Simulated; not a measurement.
# GdFe₂Si₂: which moments are parallel?

GdFe₂Si₂ (space group I4/mmm, No. 139). Collinear spins, LDA+U. Red arrows stand for moments up, blue ones for moments down; the arrows' direction in space is only a way to draw them. Other atoms are drawn small. Thin lines mark a cell that repeats in the calculation.

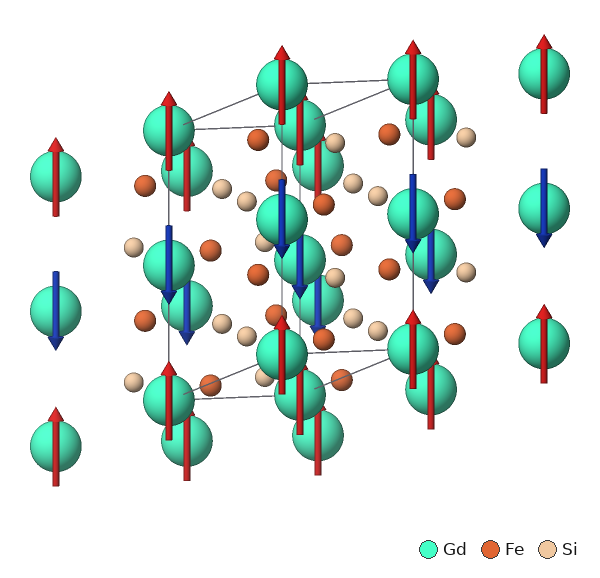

The Gd atoms carry 7.05 μB each, as the program attributes them to the atoms. Counted once each, as many moments point up as down, so the order is antiferromagnetic; the picture shows some atoms more than once. Seen from any one Gd atom, of the 4 Gd at 3.90 Å, 2 are parallel and 2 antiparallel; all four Gd at 5.52 Å are antiparallel; of the 8 Gd at 5.67 Å, 4 are parallel and 4 antiparallel. One run doesn't tell whether another order has a lower energy.

Measured cost: 2.5 min on 4 threads of Arm Neoverse V1, shared host (SCF, LDA+U, spin-polarised, GdFe2Si2, 10 atoms, k-mesh 12×6×12, cutoff 420 eV).
